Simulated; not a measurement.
# V_F in BaSnF₆ by LDA and PBEsol

An F vacancy (V_F) in BaSnF₆ (R3̄), in a supercell of 64 atoms, run with LDA and with PBEsol, both on PBEsol geometries, the first with 1 × 1 × 1 k-points, the second with 2 × 2 × 2 k-points. Chemical potentials are those of the pure elements in each functional. For F this is the F-rich limit, where the defect costs the most; other conditions shift all charge states alike. Each panel has its own valence edge at zero. The table lists the levels that lie inside the gap in both.

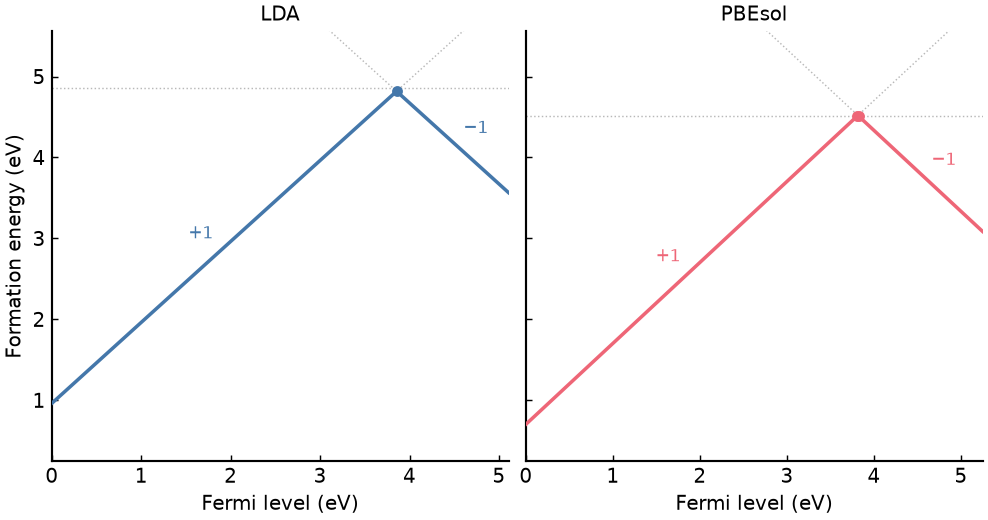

| level above the valence edge (eV) | LDA | PBEsol |
| --- | --- | --- |
| ε(+1/0) | 3.90 | 3.81 |
| ε(+1/−1) | 3.86 | 3.82 |
| ε(0/−1) | 3.81 | 3.82 |
| gap | 5.11 | 5.25 |

The gap opens from 5.11 eV in LDA to 5.25 eV in PBEsol. Through the gap the lowest state goes +1 → −1 in LDA and +1 → 0 → −1 in PBEsol. Of the levels inside both gaps, counted from each one's valence edge, ε(+1/0) moves the most, down by 0.09 eV. The k-points differ too, so differences of a tenth of an eV needn't come from the functional. Charge states from +1 to −1 were run. Dotted lines continue the other charge states. The host's structure is taken as given; whether BaSnF₆ has it at room conditions isn't tested.

Values given without a source come from calculations.

Wall times in the study that this comes from, which may hold more runs than are used here, all on 4 threads of Arm Neoverse V2, shared host:

| run | level | formula | atoms | charge | k-mesh | cutoff | runs | wall time |
| --- | --- | --- | --- | --- | --- | --- | --- | --- |
| relaxation of atoms | PBEsol | Ba8Sn8F47 | 63 | -1 to +1 | 1×1×1 | 420 eV | 2 | 91 s to 2.3 min each |
| relaxation of atoms | PBEsol, spin-polarised | Ba8Sn8F47 | 63 | 0 | 1×1×1 | 420 eV | 1 | 2.6 min |
| relaxation of atoms and bands | PBEsol | BaSnF6 | 8 | 0 | 2×2×2 | 420 eV | 1 | 4.1 s |
| SCF, from a saved state | PBEsol | Ba8Sn8F47 | 63 | -1 to +1 | 2×2×2 | 420 eV | 2 | 93 s to 1.7 min each |
| SCF, from a saved state | PBEsol, spin-polarised | Ba8Sn8F47 | 63 | 0 | 2×2×2 | 420 eV | 2 | 4.3 to 4.4 min each |
| SCF and fields at the nuclei, from a saved state | PBEsol, spin-polarised | Ba8Sn8F47 | 63 | 0 | 2×2×2 | 420 eV | 1 | 3.5 min |
| SCF and bands | PBEsol | BaSnF6 | 8 | 0 | 4×4×4 | 420 eV | 1 | 4.2 s |
| place-levels (post-processing) | PBEsol | Ba8Sn8F47 | 63 | 0 | – | – | 1 | 0.23 s |
| SCF | LDA | Ba8Sn8F47 | 63 | -1 to +1 | 1×1×1 | 420 eV | 2 | 21 s each |
| SCF | LDA, spin-polarised | Ba8Sn8F47 | 63 | 0 | 1×1×1 | 420 eV | 1 | 59 s |
| SCF and bands | LDA | BaSnF6 | 8 | 0 | 2×2×2 | 420 eV | 1 | 3.7 s |
| place-levels (post-processing) | LDA | Ba8Sn8F47 | 63 | 0 | – | – | 1 | 0.14 s |

Each time is that of one step. Some steps read the files of earlier runs, which need not all be listed here.
